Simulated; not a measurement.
# Be6BP2: from a guess to a relaxed structure, part 2 of 3

Aim: relax a trial structure of Be6BP2 and see where it ends.

DFT PBE, scalar-relativistic, plane waves, PAW. The steps go on from the part before.

### 3 A loose first relaxation

input.yaml

```yaml
crystal:
  lattice:
    - [6.09650062, 0.0, 0.0]
    - [-3.04825031, 5.27972442, 0.0]
    - [0.0, 0.0, 2.90154963]
  atoms:
    - { symbol: Be, position: [0.2343109, 0.0, 0.0] }
    - { symbol: Be, position: [0.0, 0.2343109, 0.0] }
    - { symbol: Be, position: [0.7656891, 0.7656891, 0.0] }
    - { symbol: Be, position: [0.60162848, 0.0, 0.5] }
    - { symbol: Be, position: [0.0, 0.60162848, 0.5] }
    - { symbol: Be, position: [0.39837152, 0.39837152, 0.5] }
    - { symbol: B, position: [0.0, 0.0, 0.5] }
    - { symbol: P, position: [0.33333333, 0.66666667, 0.0] }
    - { symbol: P, position: [0.66666667, 0.33333333, 0.0] }
basis:
  ecutwfc: 420
kpoints:
  mp_grid: { grid: [3, 3, 6] }
hamiltonian:
  xc: pbe
scf:
  occupations: { method: gaussian, width: 0.1 }
  lower_state_search: "off"
output:
  forces: true
  stress: true
  eigenvalues: true
relax:
  adjacent_minimum: "off"
  f_tol: 0.04
  max_steps: 70
  cell: { stress_tol: 0.4 }
```

Command:

```
> dft run input.yaml --threads 1 --pin off --max-ram 2560MiB --backend cpu --events-out ev --progress --plain --runs-dir out
```

What it wrote:

```text
Warning: RAYON_NUM_THREADS=1 ignored (pool sized by the plan → 1); use --threads N
Engine: dft, x86_64-unknown-linux-gnu
Pseudopotentials: kind: paw
Pseudopotential: Be, paw, valence charge 2, recommended cutoff 420 eV (normal), Be.paw
Pseudopotential: B, paw, valence charge 3, recommended cutoff 420 eV (normal), B.paw
Pseudopotential: P, paw, valence charge 5, recommended cutoff 420 eV (normal), P.paw
Functional definition: PBE
  parameter kappa = 0.804
  parameter beta = 0.06672455060314922
  exchange = pbe_x(kappa = kappa, mu = beta*pi^2/3)
  correlation = pbe_c(beta = beta)
Crystal: 9 atoms, lattice volume = 93.395 Å³
Basis set: ecut = 420 eV, 1803 PW (Γ), exchange–correlation on 90×90×40 points (8 copies of the dense FFT grid, shifted against one another)
Bands: 22, of which v1, the nominal top of the filled ones, is band 13 counted from 1 (12 counted from 0)
Symmetry: 12 space group operations
Space group: P-62m (ITA 189), of the structure as read, at distance tolerance 4.5e-5 Å
k-points: 12 of 54 (time reversal used)
Non-local potential: Be, projectors of the file, l = 0: 2, l = 1: 2, l = 2: 1
Non-local potential: B, projectors of the file, l = 0: 2, l = 1: 2, l = 2: 1
Non-local potential: P, projectors of the file, l = 0: 2, l = 1: 2, l = 2: 2
PAW form: soft (Blöchl's): semilocal exchange-correlation on the pseudo side does not see the compensation charge
PAW one-centre angular grid: Be, 110 points (default); XC on 64 Gauss nodes
PAW one-centre angular grid: B, 110 points (default); XC on 64 Gauss nodes
PAW one-centre angular grid: P, 110 points (default); XC on 64 Gauss nodes
Initial density: superposition of atomic densities (neutral atoms: chi_scale 0, normalization atom), corrected by the library's trained network
Initial wavefunctions: pseudopotential atomic-orbital guess
Functional: x = pbe(κ = 0.804, μ = 0.2195149727645171), c = pbe(β = 0.06672455060314922)
SCF iter   1: F=—  HF=-2221.037674 eV  |F-HF|=—  |Δ(HF+E_count)|=         —  Δρ=3.69e-3  dr2=1.58e-2  ethr=1.77e-3  ⟨swp⟩=7.8  Hψ=1759  notcnv=0  defer=3
preconditioner: auto → Kerker (q_TF=auto, 2.190 Å⁻¹)  [metal: Δε(μ)=0.008 eV  Ē_g=9.048 eV  σ=0.100 eV  W_gap=0.05  n_scr=14 (ndim 8)  ℏωp=19.2 eV  f_vac=0.000  D(μ)=5.06/eV (n_scr^D=44)]
SCF iter   2: F=—  HF=-2221.035501 eV  |F-HF|=—  |Δ(HF+E_count)|=   2.17e-3  Δρ=2.10e-3  dr2=5.07e-3  ethr=6.33e-5  ⟨swp⟩=1.2  Hψ=365  notcnv=0  defer=3
SCF iter   3: F=—  HF=-2221.034397 eV  |F-HF|=—  |Δ(HF+E_count)|=   1.10e-3  Δρ=3.54e-4  dr2=1.50e-4  ethr=2.03e-5  ⟨swp⟩=2.7  Hψ=386  notcnv=0  defer=3
SCF iter   4: F=—  HF=-2221.034367 eV  |F-HF|=—  |Δ(HF+E_count)|=   2.96e-5  Δρ=1.26e-4  dr2=1.60e-5  ethr=5.99e-7  ⟨swp⟩=2.2  Hψ=330  notcnv=0  defer=3
SCF iter   5: F=—  HF=-2221.034420 eV  |F-HF|=—  |Δ(HF+E_count)|=   5.32e-5  Δρ=1.89e-5  dr2=3.59e-7  ethr=6.41e-8  ⟨swp⟩=2.0  Hψ=362  notcnv=0  defer=3
SCF iter   6: F=-2221.034420 eV  HF=-2221.034420 eV  |F-HF|=6.83e-9  |Δ(HF+E_count)|=   4.47e-8  Δρ=3.80e-6  dr2=1.80e-8  ethr=4.00e-10  ⟨swp⟩=8.8  Hψ=1361  notcnv=0
SCF 1 converged in 6 iterations: F = -2221.034420 eV  dr2 = 1.80e-8
relax step   1: F+E_penalty+E_count = -2221.03442011 eV  Δ(F+E_penalty+E_count) = +0.000e0 eV  max|allowed force component| = 9.444e-1 eV/Å  Δτ_max = 0.0000 Å  P = -8.210 GPa  Ω = 93.395 Å³  (6 SCF iters, dr2 threshold 1.00e-7 eV, accepted)
Crystal: 9 atoms, lattice volume = 89.578 Å³
Basis set: ecut = 420 eV, 1715 PW (Γ), exchange–correlation on 90×90×40 points (8 copies of the dense FFT grid, shifted against one another)
Initial density: handed on by an earlier stage of this run
Initial wavefunctions: those handed on with the density
iter 1 solved again at ethr=1.59e-3 eV; its pass at ethr=3.10e-3 eV (dr2=3.98e-1 eV) is discarded
SCF iter   1: F=—  HF=-2222.573343 eV  |F-HF|=—  |Δ(HF+E_count)|=         —  Δρ=1.19e-2  dr2=4.00e-1  ethr=1.59e-3  ⟨swp⟩=1.2  Hψ=1830  notcnv=0
preconditioner: auto → Kerker (q_TF=auto, 2.206 Å⁻¹)  [metal: Δε(μ)=0.049 eV  Ē_g=9.461 eV  σ=0.100 eV  W_gap=0.26  n_scr=14 (ndim 8)  ℏωp=19.6 eV  f_vac=0.000  D(μ)=3.57/eV (n_scr^D=32)]
SCF iter   2: F=—  HF=-2222.505151 eV  |F-HF|=—  |Δ(HF+E_count)|=   6.82e-2  Δρ=6.25e-3  dr2=1.05e-1  ethr=1.59e-3  ⟨swp⟩=1.4  Hψ=272  notcnv=0
SCF iter   3: F=—  HF=-2222.480191 eV  |F-HF|=—  |Δ(HF+E_count)|=   2.50e-2  Δρ=1.27e-3  dr2=2.49e-3  ethr=4.20e-4  ⟨swp⟩=1.8  Hψ=359  notcnv=0
SCF iter   4: F=—  HF=-2222.479565 eV  |F-HF|=—  |Δ(HF+E_count)|=   6.26e-4  Δρ=2.68e-4  dr2=6.56e-5  ethr=9.96e-6  ⟨swp⟩=2.2  Hψ=354  notcnv=0
SCF iter   5: F=—  HF=-2222.479960 eV  |F-HF|=—  |Δ(HF+E_count)|=   3.95e-4  Δρ=3.20e-5  dr2=8.22e-7  ethr=3.60e-9  ⟨swp⟩=7.2  Hψ=1489  notcnv=0
SCF iter   6: F=-2222.479960 eV  HF=-2222.479960 eV  |F-HF|=1.52e-9  |Δ(HF+E_count)|=   5.37e-8  Δρ=4.54e-6  dr2=1.52e-8  ethr=3.29e-9  ⟨swp⟩=2.0  Hψ=804  notcnv=0
SCF 2 converged in 6 iterations: F = -2222.479960 eV  dr2 = 1.52e-8
relax step   2: F+E_penalty+E_count = -2222.47996022 eV  Δ(F+E_penalty+E_count) = -1.446e0 eV  max|allowed force component| = 1.020e0 eV/Å  Δτ_max = 0.0821 Å  P = -5.262 GPa  Ω = 89.578 Å³  energy of the carried Pulay correction = +1.143e-3 eV  (6 SCF iters, dr2 threshold 9.00e-7 eV, accepted)
Crystal: 9 atoms, lattice volume = 85.551 Å³
Basis set: ecut = 420 eV, 1691 PW (Γ), exchange–correlation on 90×90×40 points (8 copies of the dense FFT grid, shifted against one another)
iter 1 solved again at ethr=1.03e-3 eV; its pass at ethr=3.10e-3 eV (dr2=2.58e-1 eV) is discarded
SCF iter   1: F=—  HF=-2223.493071 eV  |F-HF|=—  |Δ(HF+E_count)|=         —  Δρ=1.21e-2  dr2=2.60e-1  ethr=1.03e-3  ⟨swp⟩=1.1  Hψ=1796  notcnv=0
preconditioner: auto → none  [insulator: Δε(μ)=0.281 eV  Ē_g=9.856 eV  σ=0.100 eV  W_gap=0.87  n_scr=8 (ndim 8)  ℏωp=20.1 eV  f_vac=0.000  D(μ)=1.84/eV (n_scr^D=6)  ε∞_Penn≈5.1]
SCF iter   2: F=—  HF=-2223.445241 eV  |F-HF|=—  |Δ(HF+E_count)|=   4.78e-2  Δρ=6.43e-3  dr2=9.66e-2  ethr=1.03e-3  ⟨swp⟩=3.0  Hψ=555  notcnv=0  defer=1
SCF iter   3: F=—  HF=-2223.421568 eV  |F-HF|=—  |Δ(HF+E_count)|=   2.37e-2  Δρ=2.91e-3  dr2=6.81e-3  ethr=3.86e-4  ⟨swp⟩=2.4  Hψ=445  notcnv=0  defer=12
SCF iter   4: F=—  HF=-2223.420084 eV  |F-HF|=—  |Δ(HF+E_count)|=   1.48e-3  Δρ=6.40e-4  dr2=2.21e-4  ethr=2.72e-5  ⟨swp⟩=2.0  Hψ=330  notcnv=0  defer=12
SCF iter   5: F=—  HF=-2223.420702 eV  |F-HF|=—  |Δ(HF+E_count)|=   6.17e-4  Δρ=1.13e-4  dr2=6.39e-6  ethr=8.85e-7  ⟨swp⟩=1.7  Hψ=332  notcnv=0  defer=13
SCF iter   6: F=-2223.420703 eV  HF=-2223.420703 eV  |F-HF|=5.52e-9  |Δ(HF+E_count)|=   1.03e-6  Δρ=1.53e-5  dr2=1.27e-7  ethr=3.60e-9  ⟨swp⟩=8.8  Hψ=1352  notcnv=0
SCF 3 converged in 6 iterations: F = -2223.420703 eV  dr2 = 1.27e-7
relax step   3: F+E_penalty+E_count = -2223.42070281 eV  Δ(F+E_penalty+E_count) = -9.407e-1 eV  max|allowed force component| = 5.008e-1 eV/Å  Δτ_max = 0.1138 Å  P = +0.591 GPa  Ω = 85.551 Å³  energy of the carried Pulay correction = +2.402e-3 eV  (6 SCF iters, dr2 threshold 9.00e-7 eV, accepted)
Crystal: 9 atoms, lattice volume = 86.058 Å³
Basis set: ecut = 420 eV, 1697 PW (Γ), exchange–correlation on 90×90×40 points (8 copies of the dense FFT grid, shifted against one another)
iter 1 solved again at ethr=3.82e-4 eV; its pass at ethr=3.10e-3 eV (dr2=9.55e-2 eV) is discarded
SCF iter   1: F=—  HF=-2223.533426 eV  |F-HF|=—  |Δ(HF+E_count)|=         —  Δρ=9.08e-3  dr2=1.01e-1  ethr=3.82e-4  ⟨swp⟩=1.2  Hψ=1749  notcnv=0
preconditioner: auto → none  [insulator: Δε(μ)=0.435 eV  Ē_g=9.846 eV  σ=0.100 eV  W_gap=0.89  n_scr=8 (ndim 8)  ℏωp=20.0 eV  f_vac=0.000  D(μ)=1.89/eV (n_scr^D=8)  ε∞_Penn≈5.1]
SCF iter   2: F=—  HF=-2223.506716 eV  |F-HF|=—  |Δ(HF+E_count)|=   2.67e-2  Δρ=3.59e-3  dr2=2.20e-2  ethr=3.82e-4  ⟨swp⟩=2.2  Hψ=500  notcnv=0
SCF iter   3: F=—  HF=-2223.501473 eV  |F-HF|=—  |Δ(HF+E_count)|=   5.24e-3  Δρ=1.77e-3  dr2=3.97e-3  ethr=8.79e-5  ⟨swp⟩=2.2  Hψ=424  notcnv=0
SCF iter   4: F=—  HF=-2223.500639 eV  |F-HF|=—  |Δ(HF+E_count)|=   8.34e-4  Δρ=7.61e-4  dr2=6.27e-4  ethr=1.59e-5  ⟨swp⟩=1.4  Hψ=292  notcnv=0
SCF iter   5: F=—  HF=-2223.501106 eV  |F-HF|=—  |Δ(HF+E_count)|=   4.67e-4  Δρ=1.66e-4  dr2=2.94e-5  ethr=2.51e-6  ⟨swp⟩=2.4  Hψ=335  notcnv=0
SCF iter   6: F=-2223.501101 eV  HF=-2223.501101 eV  |F-HF|=6.91e-8  |Δ(HF+E_count)|=   5.22e-6  Δρ=1.94e-5  dr2=2.55e-7  ethr=3.60e-9  ⟨swp⟩=6.9  Hψ=1458  notcnv=0
SCF 4 converged in 6 iterations: F = -2223.501101 eV  dr2 = 2.55e-7
relax step   4: F+E_penalty+E_count = -2223.50110118 eV  Δ(F+E_penalty+E_count) = -8.040e-2 eV  max|allowed force component| = 2.851e-1 eV/Å  Δτ_max = 0.1109 Å  P = +1.059 GPa  Ω = 86.058 Å³  energy of the carried Pulay correction = +2.241e-3 eV  (6 SCF iters, dr2 threshold 9.00e-7 eV, accepted)
Crystal: 9 atoms, lattice volume = 86.143 Å³
Basis set: ecut = 420 eV, 1703 PW (Γ), exchange–correlation on 90×90×40 points (8 copies of the dense FFT grid, shifted against one another)
iter 1 solved again at ethr=6.86e-5 eV; its pass at ethr=3.10e-3 eV (dr2=1.72e-2 eV) is discarded
SCF iter   1: F=—  HF=-2223.532819 eV  |F-HF|=—  |Δ(HF+E_count)|=         —  Δρ=2.85e-3  dr2=1.69e-2  ethr=6.86e-5  ⟨swp⟩=1.2  Hψ=1527  notcnv=0
preconditioner: auto → none  [insulator: Δε(μ)=0.203 eV  Ē_g=9.814 eV  σ=0.100 eV  W_gap=0.65  n_scr=8 (ndim 8)  ℏωp=20.0 eV  f_vac=0.000  D(μ)=1.54/eV (n_scr^D=6)  ε∞_Penn≈5.2]
SCF iter   2: F=—  HF=-2223.528263 eV  |F-HF|=—  |Δ(HF+E_count)|=   4.56e-3  Δρ=7.37e-4  dr2=3.09e-4  ethr=6.76e-5  ⟨swp⟩=2.3  Hψ=348  notcnv=0
SCF iter   3: F=—  HF=-2223.528832 eV  |F-HF|=—  |Δ(HF+E_count)|=   5.69e-4  Δρ=2.90e-4  dr2=3.73e-5  ethr=1.24e-6  ⟨swp⟩=2.2  Hψ=365  notcnv=0
iter 4 did not close the SCF: its close was put off for the readings that it lacked (scf_convergence_deferred on its scf_iter line)
SCF iter   4: F=-2223.528832 eV  HF=-2223.528832 eV  |F-HF|=8.77e-8  |Δ(HF+E_count)|=   1.34e-8  Δρ=4.25e-5  dr2=8.04e-7  ethr=1.49e-7  ⟨swp⟩=1.3  Hψ=305  notcnv=0
iter 5 did not close the SCF: its close was put off for the readings that it lacked (scf_convergence_deferred on its scf_iter line)
SCF iter   5: F=-2223.528832 eV  HF=-2223.528832 eV  |F-HF|=7.81e-9  |Δ(HF+E_count)|=   1.77e-7  Δρ=5.74e-6  dr2=2.60e-8  ethr=3.22e-9  ⟨swp⟩=2.3  Hψ=410  notcnv=0
SCF iter   6: F=-2223.528832 eV  HF=-2223.528832 eV  |F-HF|=2.03e-10  |Δ(HF+E_count)|=  2.25e-10  Δρ=8.95e-7  dr2=3.10e-10  ethr=1.04e-10  ⟨swp⟩=2.5  Hψ=867  notcnv=0
SCF 5 converged in 6 iterations: F = -2223.528832 eV  dr2 = 3.10e-10
relax step   5: F+E_penalty+E_count = -2223.52883173 eV  Δ(F+E_penalty+E_count) = -2.773e-2 eV  max|allowed force component| = 3.341e-2 eV/Å  Δτ_max = 0.0296 Å  P = +0.397 GPa  Ω = 86.143 Å³  energy of the carried Pulay correction = +2.214e-3 eV  (6 SCF iters, dr2 threshold 9.00e-7 eV, accepted)
Crystal: 9 atoms, lattice volume = 86.548 Å³
iter 1 solved again at ethr=2.02e-6 eV; its pass at ethr=3.10e-3 eV (dr2=5.05e-4 eV) is discarded
SCF iter   1: F=—  HF=-2223.528541 eV  |F-HF|=—  |Δ(HF+E_count)|=         —  Δρ=4.84e-4  dr2=5.09e-4  ethr=2.02e-6  ⟨swp⟩=2.3  Hψ=1389  notcnv=0
preconditioner: auto → none  [insulator: Δε(μ)=0.269 eV  Ē_g=9.791 eV  σ=0.100 eV  W_gap=0.70  n_scr=8 (ndim 8)  ℏωp=20.0 eV  f_vac=0.000  D(μ)=1.66/eV (n_scr^D=6)  ε∞_Penn≈5.2]
SCF iter   2: F=—  HF=-2223.529071 eV  |F-HF|=—  |Δ(HF+E_count)|=   5.30e-4  Δρ=2.69e-4  dr2=1.96e-4  ethr=2.02e-6  ⟨swp⟩=2.0  Hψ=392  notcnv=0
SCF iter   3: F=—  HF=-2223.529018 eV  |F-HF|=—  |Δ(HF+E_count)|=   5.27e-5  Δρ=9.14e-5  dr2=6.29e-6  ethr=7.85e-7  ⟨swp⟩=2.2  Hψ=364  notcnv=0
SCF iter   4: F=-2223.529016 eV  HF=-2223.529016 eV  |F-HF|=2.36e-8  |Δ(HF+E_count)|=   1.83e-6  Δρ=1.54e-5  dr2=1.44e-7  ethr=2.67e-9  ⟨swp⟩=3.5  Hψ=1090  notcnv=0
SCF 6 converged in 4 iterations: F = -2223.529016 eV  dr2 = 1.44e-7
relax step   6: F+E_penalty+E_count = -2223.52901615 eV  Δ(F+E_penalty+E_count) = -1.844e-4 eV  max|allowed force component| = 1.274e-2 eV/Å  Δτ_max = 0.0032 Å  P = -0.227 GPa  Ω = 86.548 Å³  energy of the carried Pulay correction = +2.085e-3 eV  (4 SCF iters, dr2 threshold 6.68e-7 eV, accepted)
Basis set: ecut = 420 eV, 1703 PW (Γ), exchange–correlation on 80×80×48 points (8 copies of the dense FFT grid, shifted against one another)
Initial wavefunctions: pseudopotential atomic-orbital guess (no wavefunctions were taken with the density)
iter 1 solved again at ethr=1.12e-6 eV; its pass at ethr=3.10e-3 eV (dr2=2.81e-4 eV) is discarded
SCF iter   1: F=—  HF=-2223.533310 eV  |F-HF|=—  |Δ(HF+E_count)|=         —  Δρ=2.27e-4  dr2=4.76e-6  ethr=1.12e-6  ⟨swp⟩=2.2  Hψ=2233  notcnv=0
preconditioner: auto → none  [insulator: Δε(μ)=0.277 eV  Ē_g=9.792 eV  σ=0.100 eV  W_gap=0.71  n_scr=8 (ndim 8)  ℏωp=20.0 eV  f_vac=0.000  D(μ)=1.68/eV (n_scr^D=6)  ε∞_Penn≈5.2]
SCF iter   2: F=—  HF=-2223.533258 eV  |F-HF|=—  |Δ(HF+E_count)|=   5.26e-5  Δρ=1.16e-4  dr2=1.26e-6  ethr=1.90e-8  ⟨swp⟩=2.6  Hψ=415  notcnv=0
SCF iter   3: F=—  HF=-2223.533267 eV  |F-HF|=—  |Δ(HF+E_count)|=   9.04e-6  Δρ=5.43e-6  dr2=5.67e-8  ethr=5.03e-9  ⟨swp⟩=2.0  Hψ=407  notcnv=0
SCF iter   4: F=-2223.533267 eV  HF=-2223.533267 eV  |F-HF|=1.53e-9  |Δ(HF+E_count)|=   1.60e-8  Δρ=1.30e-6  dr2=2.34e-9  ethr=2.30e-11  ⟨swp⟩=4.3  Hψ=1186  notcnv=0
SCF 7 converged in 4 iterations: F = -2223.533267 eV  dr2 = 2.34e-9
relax step   7: F+E_penalty+E_count = -2223.53326683 eV  Δ(F+E_penalty+E_count) = -4.251e-3 eV  max|allowed force component| = 1.270e-2 eV/Å  Δτ_max = 0.0000 Å  P = -0.173 GPa  Ω = 86.548 Å³  stress off target by 1.79e-1 GPa  SCF on the basis re-selected at this cell (its energy is not comparable with the rows above)  (4 SCF iters)
basis re-selected at this cell: Δ(F+E_penalty+E_count) = -4.251e-3 eV, ΔP = +0.054 GPa vs the last step (what re-selecting the basis moved, of the pressure what is left beyond the Pulay correction that the steps carried, after the strain that the cell walked since its last selection, with what the two solves' SCF thresholds leave and, on support functions, any second-order correction that the steps lacked; it is no measure of the basis error at this ecutwfc). The dense FFT grid was sized anew with the basis: this SCF ran on 40×40×24 points, the steps before it on 45×45×20, so part of this shift can come from that change (see relax.cell in the input reference). This SCF's stress stands 1.79e-1 GPa from its target on what of the cell is left free (relax.cell.stress_tol is 4.00e-1 GPa) and its largest allowed force component is 1.27e-2 eV/Å (relax.f_tol is 4.00e-2 eV/Å): within both
SCF converged after 4 iterations
Free energy (F): -2223.533267 eV
Harris-Foulkes:  -2223.533267 eV  (|F-HF|=1.53e-9)
Internal energy: -2223.524869 eV  (E = F + TS)
E sigma→0 (E₀):  -2223.529068 eV
Entropy (-TS):   -0.008397 eV (-0.933 meV/atom)
Fermi energy:    9.654116 eV
--- Per-component energies (eV) ---
  E_band       = 79.387226
  E_kinetic    = 314.708932
  E_local      = -87.752920  (includes V_loc(G=0)·N_el)
  E_nonlocal   = 105.257324
  E_hartree    = 29.731034
  E_xc         = -275.014639
  E_vxc        = -286.404127  (∫ρ·V_xc dr)
  E_paw        = -1574.250166  (= ΣΔE_a)
  E_vpaw       = -25.884059  (= ΣTr[D̂ρ^β])
  E_aug_tail   = -0.000000  (compensation charges beyond the density's cutoff)
  E_ewald      = -736.204434
  E_smearing   = -0.008397  (= −TS)
  E_closure    = -0.000000  (closes the sum)
  Σ components = -2223.533267   (vs F -2223.533267, Δ=0.00e0)
--- Forces (eV/Å), atoms counted from 1 ---
  atom   1  Be     0.00527964    -0.00000000    -0.00000000
  atom   2  Be    -0.00263982     0.00457230    -0.00000000
  atom   3  Be    -0.00263982    -0.00457230     0.00000000
  atom   4  Be     0.01270478     0.00000000    -0.00000000
  atom   5  Be    -0.00635239     0.01100266     0.00000000
  atom   6  Be    -0.00635239    -0.01100266    -0.00000000
  atom   7  B     -0.00000000     0.00000000     0.00000000
  atom   8  P     -0.00000000    -0.00000000    -0.00000000
  atom   9  P     -0.00000000     0.00000000     0.00000000
  max |Σ_I F_I| component: 3.61e-16 eV/Å
--- Stress (GPa, compression-positive) ---
       -0.169567      -0.000000      -0.000000
       -0.000000      -0.169567       0.000000
       -0.000000       0.000000      -0.179404
  P = ⅓ Tr σ = -0.1728 GPa (-1.728 kbar)
--- Band table (eV; the first three rows and the last of 12) ---
  k-point 0: bands = ["-5.0479", "-2.0185", "-0.6464", "1.6869", "1.6869", "2.0970", "2.0970", "5.6004", "8.7199", "8.7199", "9.4155", "9.9316", "10.9810", "12.1797", "12.1797", "12.4178", "12.4178", "12.5138", "13.6606", "13.8966", "13.8966", "14.3815"]
  k-point 1: bands = ["-4.7661", "-1.7196", "-0.4171", "1.9072", "1.9072", "2.4006", "2.4006", "3.9384", "7.4113", "7.7155", "8.2098", "8.2098", "11.1917", "11.1917", "11.4899", "11.4899", "13.2244", "13.3769", "13.3769", "13.8548", "15.6044", "16.3142"]
  k-point 2: bands = ["-4.0089", "-0.9328", "-0.1009", "2.0884", "2.4517", "2.4517", "3.2972", "3.2972", "4.8488", "5.0466", "6.5736", "6.5736", "8.9066", "8.9066", "11.8639", "11.8639", "14.1344", "14.1344", "14.2370", "15.7602", "15.7602", "17.1606"]
  k-point 11: bands = ["-2.2633", "-2.2633", "0.2350", "0.7660", "1.8014", "1.8014", "4.1923", "4.7444", "4.7444", "5.9856", "5.9856", "7.8931", "8.7626", "10.3882", "10.3882", "10.9938", "10.9938", "11.3206", "12.3076", "14.4425", "14.4425", "14.8475"]
--- Relaxed structure (6 steps of the walk, 6 accepted, 1 SCFs on fresh bases) ---
  F+E_penalty+E_count = -2223.53326683 eV   max|allowed force component| = 1.270e-2 eV/Å   (the final SCF, on the basis selected at the relaxed cell)
  cell:  # Å, volume = 86.5479 Å³
    - [5.542409238533019, -1.035159183790355e-33, 0.0]
    - [-2.7712046192665096, 4.799867198739163, 0.0]
    - [0.0, 0.0, 3.253335110792146]
  atoms:
    - { symbol: Be, position: [0.22986465777708062, -2.2816893188412586e-19, 0.0] }
    - { symbol: Be, position: [-2.7755575615628914e-17, 0.22986465777708057, 0.0] }
    - { symbol: Be, position: [0.7701353422229192, 0.7701353422229191, 0.0] }
    - { symbol: Be, position: [0.6466806459318297, -2.2816893188412586e-19, 0.5] }
    - { symbol: Be, position: [-1.1102230246251565e-16, 0.6466806459318295, 0.5] }
    - { symbol: Be, position: [0.3533193540681703, 0.35331935406817033, 0.5] }
    - { symbol: B, position: [3.609160349610633e-20, -2.281689318841258e-19, 0.5] }
    - { symbol: P, position: [0.33333333333333326, 0.6666666666666665, 0.0] }
    - { symbol: P, position: [0.6666666666666665, 0.33333333333333326, 0.0] }
```

It took 11 s on 1 thread of Intel Xeon Platinum 8488C (Sapphire Rapids), shared host; peak memory 0.39 GiB.

Step by step:

| step | E - E(step 1) (eV/cell) | largest force component (eV/Å) | pressure (GPa) | volume (Å³) |
| --- | --- | --- | --- | --- |
| 1 | 0.0000 | 0.9444 | -8.21 | 93.39 |
| 2 | -1.4455 | 1.0203 | -5.26 | 89.58 |
| 3 | -2.3863 | 0.5008 | 0.59 | 85.55 |
| 4 | -2.4667 | 0.2851 | 1.06 | 86.06 |
| 5 | -2.4944 | 0.0334 | 0.40 | 86.14 |
| 6 | -2.4946 | 0.0127 | -0.23 | 86.55 |
| 7 | -2.4988 | 0.0127 | -0.17 | 86.55 |

Step 1 is the start. Step 7 repeats the geometry before it on a plane-wave basis chosen anew for that cell, so its energy need not be comparable with the rows above.

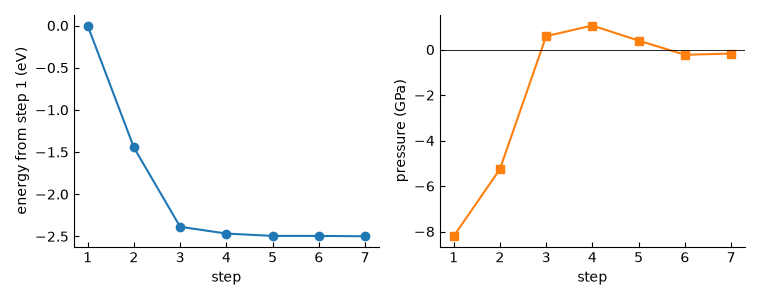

Energy and pressure along the relaxation.

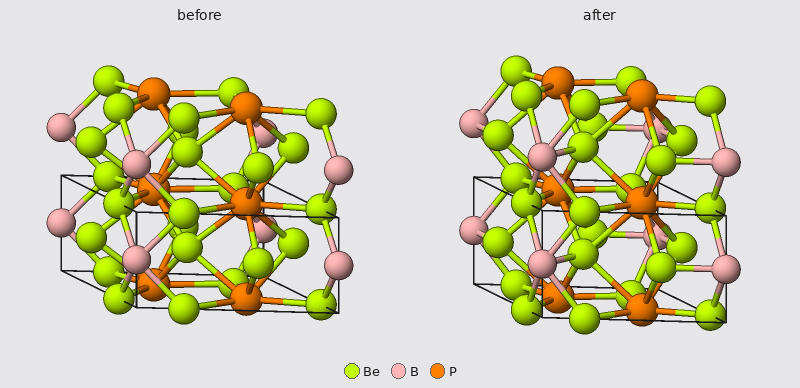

Before and after, at one scale.

|  | before | after | change |
| --- | --- | --- | --- |
| a (Å) | 6.097 | 5.542 | -9.1 % |
| b (Å) | 6.097 | 5.542 | -9.1 % |
| c (Å) | 2.902 | 3.253 | +12.1 % |
| volume (Å³/atom) | 10.38 | 9.62 | -7.3 % |
| shortest distance (Å) | 2.036 | 1.958 | -3.8 % |
| space group (0.01 Å) | P-62m | P-62m | same |

Forces and stress were held to the start's 12 operations: a distortion of lower symmetry was not tested.

(Continued in part 3 of 3.)
